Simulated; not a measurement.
# CH2LiO: single-point calculation

- system: CH2LiO, multiplicity 2
- method: UKS B3LYP-D4/def2-TZVPP

The geometry comes from this level: PBE0-D4/def2-TZVP.

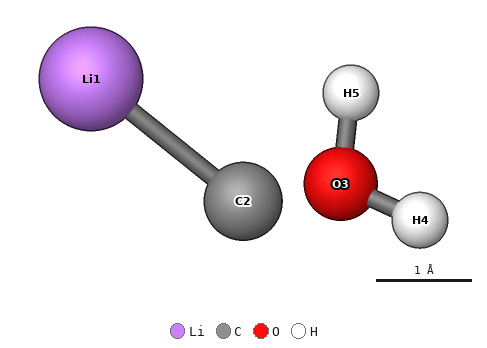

*The input geometry (ball-and-stick view, seen at a tilt; atoms are numbered from 1 in the order of the input). Sticks mark near contacts.*

Bond lengths as drawn: C–Li 2.06 Å and H–O 0.96 to 0.97 Å.

## Input
```yaml
crystal:
  periodic: [false, false, false]
  atoms:
    - {symbol: Li, position_ang: [-1.587709, 1.283899, -0.280087]}
    - {symbol: C, position_ang: [-0.553586, -0.407677, 0.262276]}
    - {symbol: O, position_ang: [1.140316, -0.266442, 0.021746]}
    - {symbol: H, position_ang: [1.502919, -0.941024, 0.609379]}
    - {symbol: H, position_ang: [1.332862, 0.600246, 0.398166]}
basis:
  gaussian: {orbitals: def2-TZVPP}
magnetization: {spin_polarized: true, initial_magnetization: 1}
hamiltonian: {xc: {name: B3LYP}, dispersion: d4}
```

Machine: 2 threads of Arm Neoverse V1, 95 GiB of memory available, shared host.

Command:
```bash
dft run in.yaml --threads 2 --pin off --events-out ev --progress --plain --max-ram 4352MiB
```

## Log
```
Functional definition: B3LYP
  name "B3LYP"
  cite "Stephens, Devlin, Chabalowski & Frisch, J. Phys. Chem. 98, 11623 (1994) doi:10.1021/j100096a001"
  cite "Becke, Phys. Rev. A 38, 3098 (1988) doi:10.1103/PhysRevA.38.3098"
  cite "Lee, Yang & Parr, Phys. Rev. B 37, 785 (1988) doi:10.1103/PhysRevB.37.785"
  cite "Vosko, Wilk & Nusair, Can. J. Phys. 58, 1200 (1980) doi:10.1139/p80-159"
  parameter a0 = 0.2
  parameter ax = 0.72
  parameter ac = 0.81
  exchange = (1 - a0 - ax)*slater_x + ax*b88_x + a0*exact_x
  correlation = (1 - ac)*vwn_rpa_c + ac*lyp_c
594 factors; their error is unknown
mean field evaluation 1: about -3309.1376 eV, gradient 3.8e1 eV
mean field evaluation 2: about -3267.2005 eV, gradient 7.2e1 eV
mean field evaluation 4: about -3315.9747 eV, gradient 8.6e0 eV
mean field evaluation 8: about -3316.3198 eV, gradient 5.0e-1 eV
mean field evaluation 16: about -3316.3607 eV, gradient 2.2e-1 eV
mean field evaluation 32: about -3316.2832 eV, gradient 4.3e-1 eV
mean field -3316.36229810 eV, -121.8740665442 hartree, gradient 1.8e-5 eV, S^2 1.069360; 8 other end points of the search recorded, 0 dependent functions left out
reference -3316.36253254 eV, -121.8740751595 hartree; 10, 9 occupied and 99, 100 virtual orbitals, 594 factors
Total energy: -3316.43991309 eV, -121.8769188422 hartree
```

## Results in brief

- outcome: converged
- total energy: −3316.4399 eV
- mean-field energy: −3316.3625 eV
- dispersion energy: −0.0774 eV
- ⟨S²⟩: 1.069
- SCF solution under orbital rotations: stable
- wall time: 4.4 s (CPU time 8.4 s)
- peak memory: 0.27 GiB

⟨S²⟩ is 1.07 against 0.75 for a pure state: the solution is spin-contaminated.
